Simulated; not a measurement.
## LaCo2As2: which magnetic order is lowest

Wanted: the moments of LaCo2As2 and the energy of each order that was tried.

Main program and level: unnamed code; PBEsol; plane-wave spin-polarised DFT, collinear, PAW, self-consistent single point; PAW set soft_1.

In doubt: warnings of the run leave room for a lower electronic state (step 3), so energies may not be the lowest and differences between runs may mislead.

## Step 1: Starting point

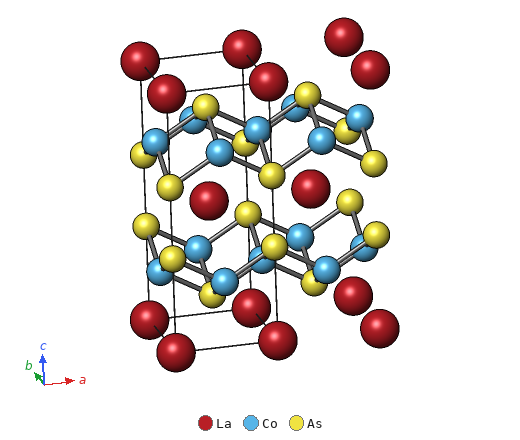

The cell as given, slightly off an axis (lanthanum red, cobalt blue, arsenic yellow). 2×1×1 cells are drawn. This picture shows the conventional cell, with its axes. Some periodic images of atoms are drawn too.

## Step 2: Order 1, typed as ferro ++

The first start has every moment pointing the same way.

Input file input.yaml:

```yaml
crystal:
  lattice:
    - [-2.0222, 2.0222, 5.26]
    - [2.0222, -2.0222, 5.26]
    - [2.0222, 2.0222, -5.26]
  atoms:
    - { symbol: La, position: [0.0, 0.0, 0.0] }
    - { symbol: Co, position: [0.75, 0.25, 0.5], spin: 2.0 }
    - { symbol: Co, position: [0.25, 0.75, 0.5], spin: 2.0 }
    - { symbol: As, position: [0.36199, 0.36199, 0.0] }
    - { symbol: As, position: [0.63801, 0.63801, 0.0] }
magnetization:
  spin_polarized: true
kpoints:
  mp_grid: { grid: [14, 14, 14] }
hamiltonian:
  xc: pbesol
  pseudopotentials: { kind: paw, paw: { folder: soft_1 }, xc_functional: pbe }
scf:
  occupations: { method: fermi_dirac, width: 0.1 }
  lower_state_search: "off"
checkpoint:
  write: ground.run
  compress: false
  write_wavefunctions: false
  write_every: 100000
```

Run with:

```sh
$ dft run input.yaml --threads 4 --pin off --max-ram 8192MiB --backend cpu --events-out ev --progress --plain --runs-dir out
```

Numbers of over 12 decimals in the logs are rounded to 6 here.

Output:

```text
basis.fft_grid_basis auto: the FFT boxes are laid along the combinations [[1, 0, 1], [0, 1, 1], [0, 0, 1]] of the cell's own vectors, 4.044, 4.044 and 5.987 Å long. The dense box has 30×30×45 points. Along the cell's own vectors, as sized, it would have 45×45×45, 2.25 times as many. Of the 16 symmetry operations that the crystal satisfies within crystal.symmetry.tolerance (time reversal apart; of a slab, those that k [...]
Engine: dft, aarch64-unknown-linux-gnu
Pseudopotentials: kind: paw
Pseudopotential: La, paw, valence charge 11, recommended cutoff 420 eV (normal), soft_1/La.paw
Pseudopotential: Co, paw, valence charge 17, recommended cutoff 420 eV (normal), soft_1/Co.paw
Pseudopotential: As, paw, valence charge 15, recommended cutoff 420 eV (normal), soft_1/As.paw
Functional definition: PBEsol
  exchange = pbesol_x
  correlation = pbesol_c
Crystal: 5 atoms, lattice volume = 86.039 Å³
Basis set: ecut = 420 eV, 1677 PW (Γ), FFT grids on a1+a3, a2+a3, a3
Bands: 48, of which v1, the nominal top of the filled ones, is band 38 counted from 1 (37 counted from 0)
Symmetry: 16 space group operations
Space group: I4/mmm (ITA 139), of the structure as read, at distance tolerance 4.4e-5 Å
Magnetic group: BNS 139.531 (UNI 1191), of the structure as read, at distance tolerance 4.4e-5 Å
k-points: 244 of 2744
Non-local potential: La, projectors of the file, l = 0: 3, l = 1: 2, l = 2: 2, l = 3: 3
Non-local potential: Co, projectors of the file, l = 0: 3, l = 1: 2, l = 2: 3, l = 3: 1
Non-local potential: As, projectors of the file, l = 0: 2, l = 1: 2, l = 2: 3, l = 3: 1
PAW form: soft (Blöchl's): semilocal exchange-correlation on the pseudo side does not see the compensation charge
PAW frozen core: La, regenerated for the run's functional, and the local potential with it (the file was generated under x = pbe(κ = 0.804, μ = 0.219515), c = pbe(β = 0.066725))
PAW frozen core: Co, regenerated for the run's functional, and the local potential with it (the file was generated under x = pbe(κ = 0.804, μ = 0.219515), c = pbe(β = 0.066725))
PAW frozen core: As, regenerated for the run's functional, and the local potential with it (the file was generated under x = pbe(κ = 0.804, μ = 0.219515), c = pbe(β = 0.066725))
PAW one-centre angular grid: La, 590 points (default); XC on 64 Gauss nodes
PAW one-centre angular grid: Co, 590 points (default); XC on 64 Gauss nodes
PAW one-centre angular grid: As, 590 points (default); XC on 64 Gauss nodes
Initial density: superposition of atomic densities (chi_scale 0.1, normalization cell, long waves kept (reshape's long-wave potential 0.00 eV rms))
Starting moments: Σ|m| = 4 μB on 2 of 5 sites
Initial wavefunctions: pseudopotential atomic-orbital guess
Functional: x = pbesol(κ = 0.804, μ = 0.123457), c = pbesol(β = 0.046)
SCF iter   1: F=—  HF=-25977.682635 eV  |F-HF|=—  |Δ(HF+E_count)|=         —  Δρ=6.20e-2 (↑6.20e-2 ↓2.36e-2)  dr2=4.95e0  dr2_m=9.05e-1  M=2.561 μB ∫|m|=2.968 μB  β_m=0.30  ethr=3.10e-3  ⟨swp⟩=5.7  Hψ=77203  notcnv=0
preconditioner: auto → Kerker (q_TF=auto, 2.667 Å⁻¹)  [metal: Δε(μ)=0.002 eV  Ē_g=7.241 eV  σ=0.100 eV  W_gap=0.01  n_scr=32 (ndim 8)  ℏωp=24.4 eV  f_vac=0.000  D(μ)=4.32/eV (n_scr^D=32)]
spin=Collinear: Kerker preconditioning applied to the charge; magnetization (m = ρ↑ − ρ↓) channel mixes plain (no charge-response kernel on spin).
SCF iter   2: F=—  HF=-25977.542885 eV  |F-HF|=—  |Δ(HF+E_count)|=   1.40e-1  Δρ=7.52e-2 (↑2.01e-2 ↓7.52e-2)  dr2=3.48e0  dr2_m=1.48e0  M=2.059 μB ∫|m|=2.322 μB  β_m=0.30  ethr=3.10e-3  ⟨swp⟩=3.0  Hψ=40741  notcnv=0  defer=2
SCF iter   3: F=—  HF=-25977.478026 eV  |F-HF|=—  |Δ(HF+E_count)|=   6.49e-2  Δρ=3.77e-2 (↑2.68e-2 ↓3.77e-2)  dr2=7.45e-1  dr2_m=7.12e-1  M=2.076 μB ∫|m|=2.364 μB  β_m=0.30  ethr=3.10e-3  ⟨swp⟩=2.3  Hψ=33087  notcnv=0
SCF iter   4: F=—  HF=-25977.428672 eV  |F-HF|=—  |Δ(HF+E_count)|=   4.94e-2  Δρ=2.46e-2 (↑2.46e-2 ↓2.23e-2)  dr2=2.72e-2  dr2_m=4.28e-1  M=2.058 μB ∫|m|=2.307 μB  β_m=0.30  ethr=9.93e-4  ⟨swp⟩=3.0  Hψ=43534  notcnv=0
SCF iter   5: F=—  HF=-25977.441222 eV  |F-HF|=—  |Δ(HF+E_count)|=   1.26e-2  Δρ=2.19e-2 (↑1.77e-2 ↓2.19e-2)  dr2=3.26e-2  dr2_m=3.07e-1  M=1.979 μB ∫|m|=2.212 μB  β_m=0.30  ethr=3.62e-5  ⟨swp⟩=2.0  Hψ=44981  notcnv=0
SCF iter   6: F=—  HF=-25977.467443 eV  |F-HF|=—  |Δ(HF+E_count)|=   2.62e-2  Δρ=1.81e-2 (↑1.81e-2 ↓1.26e-2)  dr2=2.22e-2  dr2_m=1.85e-1  M=1.943 μB ∫|m|=2.180 μB  β_m=0.30  ethr=3.62e-5  ⟨swp⟩=2.2  Hψ=43105  notcnv=0
SCF iter   7: F=—  HF=-25977.485192 eV  |F-HF|=—  |Δ(HF+E_count)|=   1.77e-2  Δρ=1.48e-2 (↑1.48e-2 ↓1.11e-2)  dr2=1.23e-2  dr2_m=1.32e-1  M=1.890 μB ∫|m|=2.121 μB  β_m=0.30  ethr=2.96e-5  ⟨swp⟩=1.8  Hψ=27629  notcnv=0
SCF iter   8: F=—  HF=-25977.493505 eV  |F-HF|=—  |Δ(HF+E_count)|=   8.31e-3  Δρ=1.16e-2 (↑1.10e-2 ↓1.16e-2)  dr2=3.60e-4  dr2_m=1.00e-1  M=1.839 μB ∫|m|=2.060 μB  β_m=0.30  ethr=1.64e-5  ⟨swp⟩=2.0  Hψ=42873  notcnv=0
SCF iter   9: F=—  HF=-25977.501739 eV  |F-HF|=—  |Δ(HF+E_count)|=   8.23e-3  Δρ=1.15e-2 (↑8.03e-3 ↓1.15e-2)  dr2=9.92e-3  dr2_m=7.48e-2  M=1.798 μB ∫|m|=2.008 μB  β_m=0.30  ethr=4.81e-7  ⟨swp⟩=2.0  Hψ=45248  notcnv=0
Mixer restart at iter 9: flushing history
spin-set hold released at iteration 9 (site moments contracting): the magnetisation degrees of freedom join the quasi-Newton model from the next iteration; the mixer history was flushed
SCF iter  10: F=—  HF=-25977.506676 eV  |F-HF|=—  |Δ(HF+E_count)|=   4.94e-3  Δρ=8.26e-3 (↑7.95e-3 ↓8.26e-3)  dr2=4.00e-4  dr2_m=5.18e-2  M=1.769 μB ∫|m|=1.974 μB  β_m=0.62  ethr=4.81e-7  ⟨swp⟩=2.0  Hψ=41214  notcnv=0
SCF iter  11: F=—  HF=-25977.541441 eV  |F-HF|=—  |Δ(HF+E_count)|=   3.48e-2  Δρ=1.37e-2 (↑5.56e-3 ↓1.37e-2)  dr2=2.61e-1  dr2_m=1.36e-2  M=1.641 μB ∫|m|=1.805 μB  β_m=0.19  ethr=4.81e-7  ⟨swp⟩=3.5  Hψ=59367  notcnv=0  recentre
SCF iter  12: F=—  HF=-25977.514499 eV  |F-HF|=—  |Δ(HF+E_count)|=   2.69e-2  Δρ=5.63e-3 (↑5.63e-3 ↓4.23e-3)  dr2=1.08e-3  dr2_m=1.91e-2  M=1.703 μB ∫|m|=1.890 μB  β_m=0.41  ethr=4.81e-7  ⟨swp⟩=3.4  Hψ=58355  notcnv=0
SCF iter  13: F=—  HF=-25977.518883 eV  |F-HF|=—  |Δ(HF+E_count)|=   4.38e-3  Δρ=7.73e-4 (↑7.73e-4 ↓5.03e-4)  dr2=9.94e-4  dr2_m=4.37e-5  M=1.593 μB ∫|m|=1.746 μB  β_m=0.70  ethr=4.81e-7  ⟨swp⟩=2.7  Hψ=45440  notcnv=0
SCF iter  14: F=—  HF=-25977.518961 eV  |F-HF|=—  |Δ(HF+E_count)|=   7.76e-5  Δρ=3.30e-4 (↑3.26e-4 ↓3.30e-4)  dr2=2.98e-4  dr2_m=2.87e-6  M=1.588 μB ∫|m|=1.736 μB  β_m=0.69  ethr=4.81e-7  ⟨swp⟩=3.0  Hψ=40503  notcnv=0
SCF iter  15: F=—  HF=-25977.518935 eV  |F-HF|=—  |Δ(HF+E_count)|=   2.59e-5  Δρ=1.02e-4 (↑8.05e-5 ↓1.02e-4)  dr2=2.19e-5  dr2_m=4.17e-7  M=1.587 μB ∫|m|=1.732 μB  β_m=0.80  ethr=3.97e-7  ⟨swp⟩=2.1  Hψ=28411  notcnv=0
SCF iter  16: F=—  HF=-25977.518939 eV  |F-HF|=—  |Δ(HF+E_count)|=   3.75e-6  Δρ=1.03e-4 (↑6.29e-5 ↓1.03e-4)  dr2=2.02e-5  dr2_m=4.09e-7  M=1.587 μB ∫|m|=1.732 μB  β_m=0.90  ethr=2.93e-8  ⟨swp⟩=1.4  Hψ=28636  notcnv=0
SCF iter  17: F=-25977.518937 eV  HF=-25977.518937 eV  |F-HF|=6.43e-8  |Δ(HF+E_count)|=   1.16e-6  Δρ=4.51e-6 (↑2.80e-6 ↓4.51e-6)  dr2=2.99e-8  dr2_m=3.53e-9  M=1.587 μB ∫|m|=1.732 μB  ethr=1.33e-10  ⟨swp⟩=3.0  Hψ=82947  notcnv=0
SCF 1 converged in 17 iterations: F = -25977.518937 eV  dr2 = 2.99e-8
  greatest PAW one-centre occupation: 1.001 electrons in one spin orbital (limit 2), on the Co atom at site 2 (counted from 0), in its partial waves of l = 1
SCF converged after 17 iterations
Magnetization: 1.5865 μB (38.2933 up, 36.7067 down)
Absolute magnetization: 1.7342 μB (∫|ρ↑−ρ↓|, with the PAW one-centre terms)
Spin contamination: 0.0502 ħ² per cell (⟨S²⟩ above its minimum at these occupations)
Per-site moments (μB) at R_I (Å): [(0.017207, 1.322994), (0.759399, 0.965399), (0.759399, 0.965399), (0.011659, 0.965399), (0.011659, 0.965399)]
Free energy (F): -25977.518937 eV
Harris-Foulkes:  -25977.518937 eV  (|F-HF|=6.43e-8)
Internal energy: -25977.408396 eV  (E = F + TS)
E sigma→0 (E₀):  -25977.463667 eV
Entropy (-TS):   -0.110541 eV (-22.108 meV/atom)
Fermi energy:    14.795467 eV
--- Per-component energies (eV) ---
  E_band       = -956.244669
  E_kinetic    = 974.843471
  E_local      = -11681.947265  (includes V_loc(G=0)·N_el)
  E_nonlocal   = 189.905758
  E_hartree    = 5762.935193
  E_xc         = -467.707124
  E_vxc        = -532.496568  (∫ρ·V_xc dr)
  E_paw        = -12362.140695  (= ΣΔE_a)
  E_vpaw       = -1432.400938  (= ΣTr[D̂ρ^β])
  E_aug_tail   = -0.000047  (compensation charges beyond the density's cutoff)
  E_ewald      = -8395.776423
  E_core_change = 2.478736  (= ΣΔE_core)
  E_smearing   = -0.110541  (= −TS)
  E_closure    = 0.000000  (closes the sum)
  Σ components = -25977.518937   (vs F -25977.518937, Δ=0.00e0)
```

Run time: 61 s. Hardware: 4 threads of Arm Neoverse V1, shared host; peak memory 1.4 GiB.

Site moment by atom:

```tsv
atom	site moment (μB)
La1	0.017
Co2	0.759
Co3	0.759
As4	0.012
As5	0.012
```

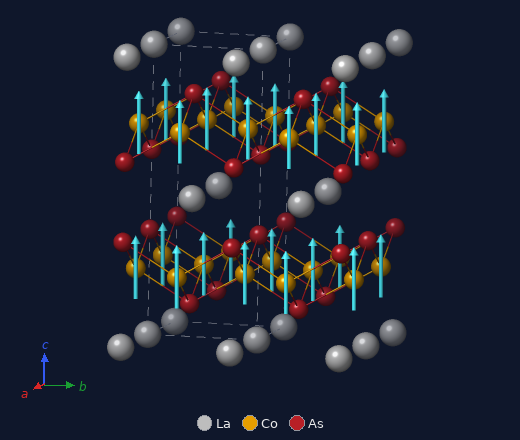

Site moment as arrows, the longest 0.759 μB. Up and down stand for the sign. Arrows give size and sign along the axis of quantisation, drawn up and down the page. 2×2×1 conventional cells are drawn. Some periodic images of atoms are drawn too.

The run ends ferromagnetic, with moments up to 0.759 μB.

## Step 3: Start 2: antiferro +−

Now an order with opposed moments, at the same cutoff and smearing.

Changes to input.yaml since step 2:

```diff
@@ -8,3 +8,3 @@
     - { symbol: Co, position: [0.75, 0.25, 0.5], spin: 2.0 }
-    - { symbol: Co, position: [0.25, 0.75, 0.5], spin: 2.0 }
+    - { symbol: Co, position: [0.25, 0.75, 0.5], spin: -2.0 }
     - { symbol: As, position: [0.36199, 0.36199, 0.0] }
@@ -26 +26,6 @@
   write_every: 100000
+output:
+  write_density: true
+  write_potential: true
+  elf: true
+  volumetric_format: npy
```

Output:

```text
[...]
Crystal: 5 atoms, lattice volume = 86.039 Å³
Basis set: ecut = 420 eV, 1677 PW (Γ)
Bands: 48, of which v1, the nominal top of the filled ones, is band 38 counted from 1 (37 counted from 0)
Symmetry: 8 space group operations
[...]
k-points: 244 of 2744 (time reversal used)
[...]
Starting moments: Σ|m| = 4 μB on 2 of 5 sites
Starting magnetic order: antiferromagnet; an inversion exchanges its spin sublattices: spin-degenerate at every k-point
[...]
SCF iter   1: F=—  HF=-25977.505282 eV  |F-HF|=—  |Δ(HF+E_count)|=         —  Δρ=5.39e-2 (↑5.39e-2 ↓5.39e-2)  dr2=6.42e0  dr2_m=1.20e0  M=-0.000 μB ∫|m|=2.755 μB  β_m=0.30  ethr=3.10e-3  ⟨swp⟩=5.7  Hψ=78955  notcnv=0
[...]
SCF iter  31: F=-25977.426516 eV  HF=-25977.426516 eV  |F-HF|=2.70e-9  |Δ(HF+E_count)|=   8.71e-9  Δρ=9.94e-7 (↑8.70e-7 ↓9.94e-7)  dr2=2.78e-9  dr2_m=3.84e-11  M=-0.000 μB ∫|m|=0.000 μB  ethr=1.33e-10  ⟨swp⟩=2.1  Hψ=55812  notcnv=0
WARN: the starting moments were not kept: the SCF closed with an absolute magnetisation of 1.2e-5 μB, where they sum to 4 μB in size (2 sites). That is at most 0.1 of that sum. Measured as dr2_m measures the in/out step, that magnetisation stands 1.7e-10 eV from none, at or under the dr2_threshold of 1.0e-7 eV: it is no larger than a step whose dr2_m would equal this threshold. The system may hold no moment; this SCF [...]
The SCF converged. Along the directions that its mixing steps explored, a Ritz value of the dielectric operator 1 − χ₀K read negative at each of the last 4 readings (its real part and the size of its imaginary part sum to between -0.66 and -0.66).
SCF 1 converged in 31 iterations: F = -25977.426516 eV  dr2 = 2.78e-9
[...]
No search for a lower state was made along the close's negative reading: the deck asks for none (scf.lower_state_search: off) (following: asked_to_warn; scf.lower_state_search in the input reference).
SCF converged after 31 iterations
Magnetization: -0.0000 μB (37.5000 up, 37.5000 down)
Absolute magnetization: 0.0000 μB (∫|ρ↑−ρ↓|, with the PAW one-centre terms)
[...]
Per-site moments (μB) at R_I (Å): [(-3.182009002278223e-8, 1.322994), (2.084924780918469e-7, 0.965399), (-8.503671716651926e-6, 0.965399), (-1.9848204704789672e-7, 0.965399), (-1.9848204696569117e-7, 0.965399)]
Free energy (F): -25977.426516 eV
[...]
Internal energy: -25977.211958 eV  (E = F + TS)
E sigma→0 (E₀):  -25977.319237 eV
Entropy (-TS):   -0.214558 eV (-42.912 meV/atom)
Fermi energy:    14.803036 eV
[...]
--- Band table (eV; the first three rows and the last of 488) ---
  k-point 0 ↑: bands = [... 34 lower, 13.8360, 13.8729, 14.0498, 14.5693, 15.8414, 15.8414, 16.6926, 17.0493, ... 6 higher]
  k-point 1 ↑: bands = [... 34 lower, 13.8157, 13.8395, 14.0778, 14.6109, 15.5060, 15.9634, 16.7752, 17.0463, ... 6 higher]
  k-point 2 ↑: bands = [... 34 lower, 13.7297, 13.7388, 14.1806, 14.6877, 15.0147, 16.2655, 16.9414, 17.0150, ... 6 higher]
  k-point 243 ↓: bands = [... 34 lower, 14.1722, 14.1722, 14.5692, 15.2027, 15.3262, 16.5539, 16.8366, 16.8366, ... 6 higher]
```

It took 3.7 min on 4 threads; peak memory 1.5 GiB; 14 min of CPU time.

The site moment vanishes on all atoms.

The run ends non-magnetic by the rule used here (no moment over 0.15 μB; the largest is 0.000), 18.5 meV an atom above the first run in free energy.

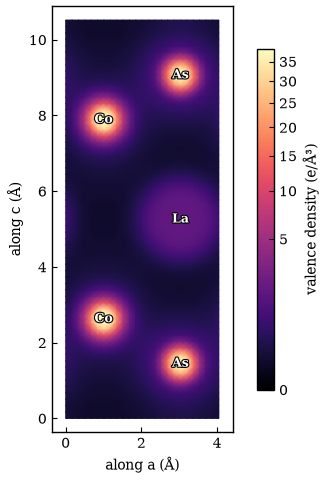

Valence density in the ac plane of the conventional cell at fractional y = 0.000, with atoms of La and Co and As within 0.2 Å of it. It is the smooth field of the valence electrons, not physical close to the nuclei. The map starts off the cell's origin, so that atoms lie inside it. The colour scale is stretched toward low values.

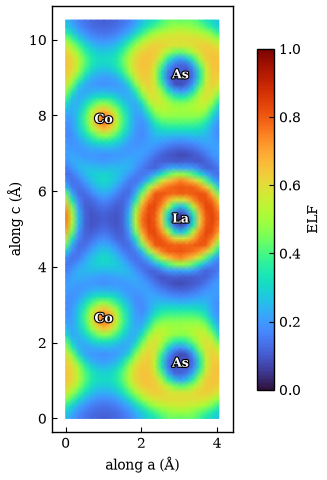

ELF in the ac plane of the conventional cell at fractional y = 0.000, with atoms of La and Co and As within 0.2 Å of it. It is the smooth field of the valence electrons, not physical close to the nuclei. The map starts off the cell's origin, so that atoms lie inside it.

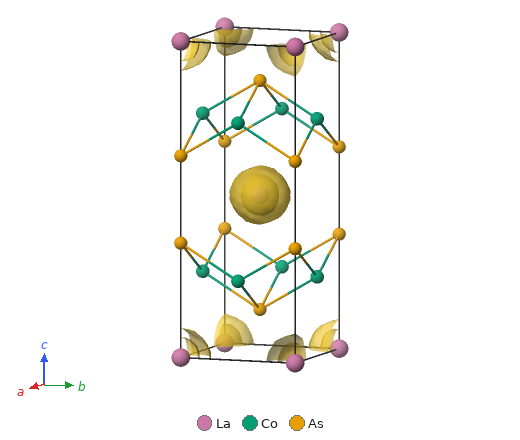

Surface of ELF = 0.76.

## Step 4: Run 3 (antiferro q=(0,1/2,0) +−+−)

Wavevectors q are in fractions of the reciprocal vectors of the first cell as typed.

The cell is doubled to 10 atoms to hold this order.

input.yaml, the sections that differ from step 3:

```yaml
crystal:
  lattice:
    - [-2.0222, 2.0222, 5.26]
    - [4.0444, -4.0444, 10.52]
    - [2.0222, 2.0222, -5.26]
  atoms:
    - { symbol: La, position: [0.0, 0.0, 0.0] }
    - { symbol: La, position: [0.0, 0.5, 0.0] }
    - { symbol: Co, position: [0.75, 0.125, 0.5], spin: 2.0 }
    - { symbol: Co, position: [0.75, 0.625, 0.5], spin: -2.0 }
    - { symbol: Co, position: [0.25, 0.375, 0.5], spin: 2.0 }
    - { symbol: Co, position: [0.25, 0.875, 0.5], spin: -2.0 }
    - { symbol: As, position: [0.36199, 0.180995, 0.0] }
    - { symbol: As, position: [0.36199, 0.680995, 0.0] }
    - { symbol: As, position: [0.63801, 0.319005, 0.0] }
    - { symbol: As, position: [0.63801, 0.819005, 0.0] }
kpoints:
  mp_grid: { grid: [14, 7, 14] }
# magnetization, hamiltonian, scf, checkpoint: as in step 3
# output: removed
```

Output:

```text
[...]
Crystal: 10 atoms, lattice volume = 172.077 Å³
Basis set: ecut = 420 eV, 3361 PW (Γ), FFT grids on a1+a3, a2+2a3, a3
Bands: 95, of which v1, the nominal top of the filled ones, is band 75 counted from 1 (74 counted from 0)
Symmetry: 4 space group operations
[...]
k-points: 372 of 1372
[...]
Starting moments: Σ|m| = 8 μB on 4 of 10 sites
[...]
Free energy (F): -51954.870043 eV
[...]
Internal energy: -51954.517573 eV  (E = F + TS)
E sigma→0 (E₀):  -51954.693808 eV
Entropy (-TS):   -0.352470 eV (-35.247 meV/atom)
Fermi energy:    14.799633 eV
[...]
[key lines of the parts left out:]
SCF converged after 20 iterations
Magnetization: 0.0000 μB (75.0000 up, 75.0000 down)
```

Elapsed: 4.4 min, on 4 threads; peak memory 5.6 GiB.

Site moment by atom:

```tsv
atom	site moment (μB)
La1	0.000
La2	0.000
Co3	0.460
Co4	-0.460
Co5	0.460
Co6	-0.460
As7	0.006
As8	-0.006
As9	0.006
As10	-0.006
```

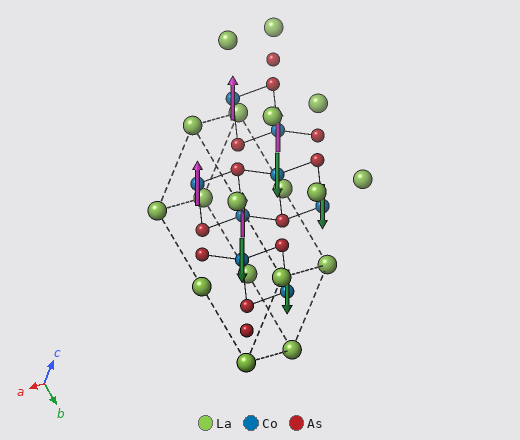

Site moment as arrows, the longest 0.460 μB. Up and down stand for the sign. Arrows give size and sign along the axis of quantisation, drawn up and down the page. The two directions have two colours. 1×1×2 cells are drawn. Some periodic images of atoms are drawn too.

The run ends antiferromagnetic, with moments up to 0.460 μB, 16.8 meV an atom above the first run in free energy.

(Continued in part 2 of 2.)

[Logs and program files are shortened in this print: banners, set-up blocks, solver, clock and traceback lines can be left out without a mark of their own.]

[Logs are printed without paths, hosts, clocks, repeated set-up lines and the standing remarks that a program may print on its own settings, such as how far it seeks lower states.]

[Hosts, paths, dates, database ids (printed as entryN), source tags and the programs' standing remarks are cut or masked in the printed files.]

[Where a cell is said to come from a database of computed structures, the database is the Materials Project.]
